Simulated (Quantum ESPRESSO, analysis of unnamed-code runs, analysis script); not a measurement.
## B_Al in AlP (F-43m): levels and formation energies (Quantum ESPRESSO)

Aim: transition levels and formation energies of B_Al in AlP (F-43m), from a cell of 54 host atoms with 1 Al taken out and 1 B put in.

Calculated with Quantum ESPRESSO 7.5; Quantum ESPRESSO plane-wave DFT, PBEsol, GBRV 1.5 PBEsol potentials.

## 1. The structure

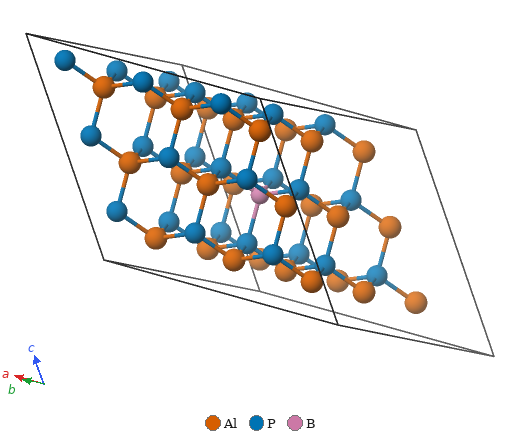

The cell as given, from a free direction (aluminium orange, phosphorus blue, boron pink).

The cell holds 54 atoms: 26 Al, 27 P and 1 B. Cell: a = 11.598 Å, b = 11.598 Å, c = 11.598 Å, α = 60.0°, β = 60.0°, γ = 60.0°. It derives from AlP (space group F-43m). Nearest the centre at fractional (0.333, 0.667, 0.667): B35 at 0.00 Å, P30 at 2.37 Å, P34 at 2.37 Å, P18 at 2.37 Å, P36 at 2.37 Å, Al47 at 3.87 Å, Al51 at 3.87 Å, Al53 at 3.87 Å.

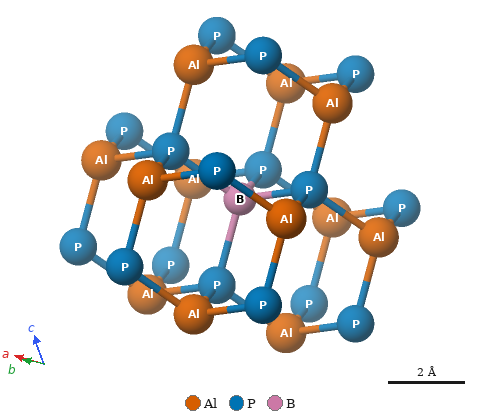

The atoms within 5 Å of the centre.

Structure file:

```
CELL_PARAMETERS angstrom
0.00000 8.20136 8.20136
8.20136 0.00000 8.20136
8.20136 8.20136 0.00000
ATOMIC_POSITIONS crystal
Al 0.00000 0.00000 0.00000
P 0.08333 0.08333 0.08333
Al 0.00000 0.00000 0.33333
P 0.08333 0.08333 0.41667
Al 0.00000 0.00000 0.66667
P 0.08333 0.08333 0.75000
Al 0.00000 0.33333 0.00000
P 0.08333 0.41667 0.08333
Al 0.00000 0.33333 0.33333
P 0.08333 0.41667 0.41667
Al 0.00000 0.33333 0.66667
P 0.08333 0.41667 0.75000
Al 0.00000 0.66667 0.00000
P 0.08333 0.75000 0.08333
Al 0.00000 0.66667 0.33333
P 0.08333 0.75000 0.41667
Al 0.00000 0.66667 0.66667
P 0.08333 0.75000 0.75000
Al 0.33333 0.00000 0.00000
P 0.41667 0.08333 0.08333
Al 0.33333 0.00000 0.33333
P 0.41667 0.08333 0.41667
Al 0.33333 0.00000 0.66667
P 0.41667 0.08333 0.75000
Al 0.33333 0.33333 0.00000
P 0.41667 0.41667 0.08333
Al 0.33333 0.33333 0.33333
P 0.41667 0.41667 0.41667
Al 0.33333 0.33333 0.66667
P 0.41667 0.41667 0.75000
Al 0.33333 0.66667 0.00000
P 0.41667 0.75000 0.08333
Al 0.33333 0.66667 0.33333
P 0.41667 0.75000 0.41667
B 0.33333 0.66667 0.66667
P 0.41667 0.75000 0.75000
Al 0.66667 0.00000 0.00000
P 0.75000 0.08333 0.08333
Al 0.66667 0.00000 0.33333
P 0.75000 0.08333 0.41667
Al 0.66667 0.00000 0.66667
P 0.75000 0.08333 0.75000
Al 0.66667 0.33333 0.00000
P 0.75000 0.41667 0.08333
Al 0.66667 0.33333 0.33333
P 0.75000 0.41667 0.41667
Al 0.66667 0.33333 0.66667
P 0.75000 0.41667 0.75000
Al 0.66667 0.66667 0.00000
P 0.75000 0.75000 0.08333
Al 0.66667 0.66667 0.33333
P 0.75000 0.75000 0.41667
Al 0.66667 0.66667 0.66667
P 0.75000 0.75000 0.75000
```

The host's dielectric constants go in as inputs: 8.58 for the electrons alone, 10.80 with the ions, from a response run on this crystal (DFPT, PBEsol, ph.x of Quantum ESPRESSO) at that run's own cell.

The cell's shortest repeat is 11.6 Å.

## 2. Quantum ESPRESSO: the charge states

Each charge needs its own total energy at its own relaxed structure. These runs start from structures relaxed at a lower cutoff in the same cell. A uniform background keeps charged cells neutral.

Method: Quantum ESPRESSO plane-wave DFT, PBEsol, GBRV 1.5 PBEsol potentials. One state in full; the table below says how the others differ.

pw.in

```
&CONTROL
  calculation = 'relax'
  prefix = 'pwscf'
  outdir = './tmp'
  pseudo_dir = './pseudo'
  tprnfor = .true.
  disk_io = 'low'
  nstep = 70
  forc_conv_thr = 0.00097
  etot_conv_thr = 0.0001
/
&SYSTEM
  ibrav = 0
  nat = 54
  ntyp = 3
  ecutwfc = 40
  ecutrho = 324
  nbnd = 113
  occupations = 'fixed'
  nspin = 2
  starting_magnetization(1) = 0.1667
  starting_magnetization(2) = 0.1
  starting_magnetization(3) = 0.1667
  tot_magnetization = 1
  tot_charge = -1
  nosym = .true.
/
&ELECTRONS
  conv_thr = 5d-08
  electron_maxstep = 100
  mixing_beta = 0.3
/
&IONS
  ion_dynamics = 'bfgs'
/
ATOMIC_SPECIES
Al    26.9815 al_pbesol_v1.uspp.F.UPF
P     30.9738 p_pbesol_v1.5.uspp.F.UPF
B     10.8100 b_pbesol_v1.4.uspp.F.UPF
CELL_PARAMETERS angstrom
   0.0000000000    8.2013631476    8.2013631476
   8.2013631476    0.0000000000    8.2013631476
   8.2013631476    8.2013631476    0.0000000000
ATOMIC_POSITIONS crystal
Al    -0.0001276946   -0.0002105037   -0.0002219516
P      0.0842461687    0.0829708015    0.0830234841
[... 2 atom lines left out ...]
Al     0.0060339465   -0.0086889566    0.6685984379
[... 12 atom lines left out ...]
P      0.1141939545    0.7404499424    0.7406896950
[... 2 atom lines left out ...]
Al     0.3349443105   -0.0085930486    0.3394654659
[... 3 atom lines left out ...]
Al     0.3349985841    0.3396067296   -0.0087979134
[... 4 atom lines left out ...]
P      0.4067900618    0.4479707597    0.7403550170
Al     0.3327114658    0.6661552672   -0.0069414954
[... 2 atom lines left out ...]
P      0.4067368726    0.7405496920    0.4477656364
B      0.3323522113    0.6661626649    0.6659662685
P      0.4059105803    0.7395426482    0.7390477148
[... 10 atom lines left out ...]
Al     0.6576459071    0.3396291404    0.6685114487
[... 3 atom lines left out ...]
Al     0.6576252663    0.6684928452    0.3396866256
[... 1 atom line left out ...]
Al     0.6599888319    0.6660968817    0.6658895528
P      0.7503823799    0.7490848099    0.7490788760
K_POINTS crystal
1
0.25 0.25 0.25 1.0
```

pp_potential.in

```
&INPUTPP
  prefix = 'pwscf'
  outdir = './tmp'
  filplot = 'potential.dat'
  plot_num = 11
/
&PLOT
  nfile = 1
  filepp(1) = 'potential.dat'
  iflag = 3
  output_format = 6
  fileout = 'potential.cube'
/
```

Started as:

```
$ OMP_NUM_THREADS=1 mpirun -n 4 pw.x -in pw.in > pw.out
$ OMP_NUM_THREADS=1 mpirun -n 4 pp.x -in pp_potential.in > pp_potential.out
```

Log:

```text
[shortened: banners, details of potentials and solvers, and blank lines are left out]
     Message from routine setup:
     the system is metallic, specify occupations
     bravais-lattice index     =            0
     lattice parameter (alat)  =      21.9179  a.u.
     unit-cell volume          =    7445.3432 (a.u.)^3
     number of atoms/cell      =           54
     number of atomic types    =            3
     number of electrons       =       217.00 (up: 109.00, down: 108.00)
     number of Kohn-Sham states=          113
     kinetic-energy cutoff     =      40.0000  Ry
     charge density cutoff     =     324.0000  Ry
     scf convergence threshold =      5.0E-08
     mixing beta               =       0.3000
     number of iterations used =            8  plain     mixing
     energy convergence thresh.=      1.0E-04
     force convergence thresh. =      9.7E-04
     Exchange-correlation= SLA  PW   PSX  PSC
                           (   1   4  10   8   0   0   0)
     nstep                     =           70
     crystal axes: (cart. coord. in units of alat)
               a(1) = (   0.000000   0.707107   0.707107 )
               a(2) = (   0.707107   0.000000   0.707107 )
               a(3) = (   0.707107   0.707107   0.000000 )
     PseudoPot. # 1 for Al read from file:
     al_pbesol_v1.uspp.F.UPF
     Pseudo is Ultrasoft + core correction, Zval =  3.0
[...]
PseudoPot. # 2 for P  read from file:
     p_pbesol_v1.5.uspp.F.UPF
     Pseudo is Ultrasoft + core correction, Zval =  5.0
[...]
PseudoPot. # 3 for B  read from file:
     b_pbesol_v1.4.uspp.F.UPF
[...]
Smooth grid:   254491 G-vectors     FFT dimensions: (  90,  90,  90)
     Generating pointlists ...
     new r_m :   0.0840 (alat units)  1.8418 (a.u.) for type    1
     new r_m :   0.0735 (alat units)  1.6107 (a.u.) for type    2
     new r_m :   0.0735 (alat units)  1.6107 (a.u.) for type    3
     starting charge     215.9343, renormalised to     217.0000
     Self-consistent Calculation
     iteration #  1     ecut=    40.00 Ry     beta= 0.30
     total energy              =    -598.64699718 Ry
     estimated scf accuracy    <       2.44223997 Ry
     total magnetization       =     1.00 Bohr mag/cell
[...]
iteration # 13     ecut=    40.00 Ry     beta= 0.30
[...]
k = 0.1768 0.1768 0.1768 ( 31782 PWs)   bands (ev):
    -6.6778  -6.1543  -5.8018  -5.5908  -5.5908  -5.4804  -5.3861  -5.3860
[...]
k = 0.1768 0.1768 0.1768 ( 31782 PWs)   bands (ev):
    -6.6443  -6.1280  -5.7865  -5.5786  -5.5785  -5.4718  -5.3750  -5.3750
[...]
highest occupied, lowest unoccupied level (ev):     6.6796    6.8426
!    total energy              =    -598.83839392 Ry
     estimated scf accuracy    <       0.00000002 Ry
[...]
total magnetization       =     1.00 Bohr mag/cell
     absolute magnetization    =     1.11 Bohr mag/cell
     convergence has been achieved in  13 iterations
     Forces acting on atoms (cartesian axes, Ry/au):
     atom    1 type  1   force =     0.00036133    0.00006893    0.00007616
[...]
Total force =     0.002631     Total SCF correction =     0.000135
[...]
bfgs converged in   1 scf cycles and   0 bfgs steps
[...]
End of BFGS Geometry Optimization
     Final energy             =    -598.8383939161 Ry
[...]
ATOMIC_POSITIONS (crystal)
Al              -0.0001276946       -0.0002105037       -0.0002219516
[...]
JOB DONE.
```

Run time: 3.5 min. Hardware: 4 MPI ranks of Arm Neoverse V1, shared host; peak memory 3.6 GiB; 14 min of CPU time.

The runs, on 4 MPI ranks of Arm Neoverse V1, shared host:

```tsv
charge	moment held (μB)	k-points	occupations	outcome	force calls	largest force component (eV/Å)	time
0	no spin	one point at (¼, ¼, ¼)	fixed	converged	3	0.021	3.8 min
0	no spin	2×2×2 shifted by half a step	fixed	converged	1	0.084	5.4 min
−1	1	one point at (¼, ¼, ¼)	fixed	converged	1	0.012	3.5 min
−1	1	2×2×2 shifted by half a step	fixed	converged	1	0.19	12 min
+1	1	one point at (¼, ¼, ¼)	fixed	converged	1	0.022	3.5 min
+1	1	2×2×2 shifted by half a step	fixed	converged	1	0.13	11 min
```

## 3. Corrections and levels

A charged cell interacts with its periodic copies and the background. The energy of a point charge, screened by the host's static dielectric constant, removes the leading part. The potential at far atoms (Gaussian weight of 0.7 Å), less the host's and less the model's, gives a shift, which enters times the charge.

The host is the defect-free supercell at the same k-points; band edges come from the unit cell, dense mesh. Chemical potentials: Al (fcc), B (alpha-rhombohedral (B12)) and P (black phosphorus), in the same program.

Quantum ESPRESSO, by state, in eV:

```tsv
charge	moment (μB)	energy over the host, electrons at the valence top	point-charge term	shift at far sites	its spread	correction
0	0	5.966	0.000	-0.017	0.018	0.000
−1	1	7.653	0.186	0.055	0.015	0.131
+1	1	6.149	0.186	-0.094	0.024	0.092
```

Potentials at atomic sites for charge −1, some of the atoms:

```tsv
atom	distance from the model charge, at the starting site (Å)	potential less the host's (eV)	point-charge model (eV)
P36	2.063	-0.153	0.284
P18	2.075	-0.221	0.281
Al25	3.779	-0.028	0.017
Al5	3.781	-0.028	0.017
Al23	3.783	-0.038	0.017
Al33	3.795	-0.034	0.016
P8	4.521	-0.004	-0.027
P28	4.528	-0.025	-0.027
P52	4.533	-0.052	-0.028
P22	4.534	-0.052	-0.028
Al1	5.464	-0.040	-0.063
Al7	5.469	-0.020	-0.063
P24	5.949	0.017	-0.052
P20	5.953	0.008	-0.052
Al41	6.693	-0.006	-0.063
Al9	6.695	-0.010	-0.063
P44	7.098	-0.009	-0.077
P38	7.099	-0.021	-0.077
```

Levels between the charges obtained, the lowest state of each, in eV from the valence top:

```tsv
level	corrected	uncorrected
(+1/0)	-0.274	-0.182
(0/−1)	1.818	1.687
```

Limit set by the element alone; other compounds of these elements are not counted. Chemical potentials from the elements' reference states: Al 0.00 eV, P -1.14 eV, B 0.00 eV. Formation energy by charge state (Al-rich; gap 1.45 eV):

```tsv
charge	at valence top (eV)	at conduction bottom (eV)	correction included (eV)
+1	2.06	3.51	0.09
0	1.78	1.78	0.00
−1	3.60	2.15	0.13
```

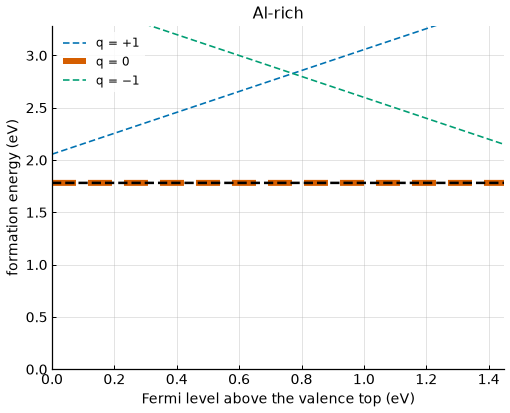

Formation energy against Fermi level; the thick line follows the lowest charge state.

Limit set by the element alone; other compounds of these elements are not counted. Chemical potentials from the elements' reference states: P 0.00 eV, Al -1.14 eV, B 0.00 eV. Formation energy by charge state (P-rich; gap 1.45 eV):

```tsv
charge	at valence top (eV)	at conduction bottom (eV)	correction included (eV)
+1	0.91	2.36	0.09
0	0.64	0.64	0.00
−1	2.46	1.01	0.13
```

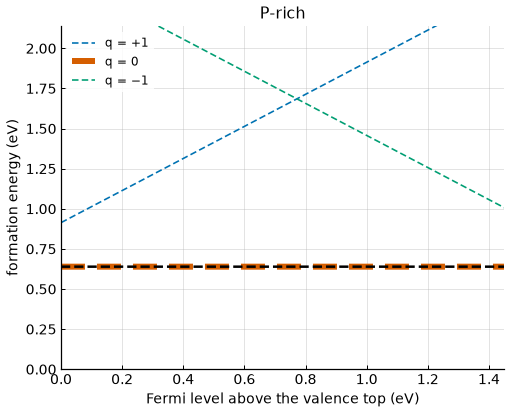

Formation energy against Fermi level; the thick line follows the lowest charge state.

## 4. Results

```yaml
gap_of_the_host: 1.45 eV
formation_energy_at_charge_0_fermi_level_at_the_valence_top_the_exchanged_atoms_from_their_elements: 1.78 eV
```

With Quantum ESPRESSO, B_Al has no stable level inside the gap between charges −1 and +1 (the lowest state changes at (+1/0) -0.27 and (0/−1) 1.82 eV), in a gap of 1.45 eV. The largest correction, 0.131 eV at charge −1, is 0.186 eV from the point charge and -0.055 eV from the shift. Of the steps between neighbouring charges, (+1/0) (-0.27 eV) and (0/−1) (1.82 eV) lie outside the gap. Where such a step puts a carrier into a host band, it costs more at these k-points than at the band edge (no band-filling term is applied), and its value means little; where the carrier stays bound, the too small gap or a large relaxation puts the step outside. At charge +1 the farther half of the atoms holds 50 % of the site moments, so the unpaired carrier is spread over the cell. At charge −1 the highest filled level, taken at these k-points, reaches the height of the host's conduction bottom or passes it, so a bound state there is at best a resonance with the band. At charge +1 the lowest empty level stands within 0.1 eV of the host's valence top or under it, so that hole isn't clearly bound. At the relaxations' single k-point the defect-free supercell missed the unit cell's energy by 0.09 eV an atom, so the energies were taken again on a 2×2×2 mesh, where forces reach 0.19 eV/Å: the structures are not quite minima there. The foreign element is taken from its own standard phase; compounds that it forms with the host's elements would lower its chemical potential, for oxides and fluorides by several eV, and raise these energies as much. Keep in mind: PBEsol makes the gap too small and tends to spread out bound carriers; force components of up to 0.19 eV/Å remain in a run at the final settings.

[Logs are printed without paths, hosts, clocks, repeated set-up lines and the standing remarks that a program may print on its own settings, such as how far it seeks lower states.]

[Hosts, paths, dates, database ids (printed as entryN), source tags and the programs' standing remarks are cut or masked in the printed files.]

[Where a table of states has a column of steps, it counts the stored structures, which are thinned; the runs took as many ionic steps or more.]

[For some hosts the program warned that the k-mesh of the response run may be too coarse for force constants and the static dielectric constant; such warnings are not shown here.]
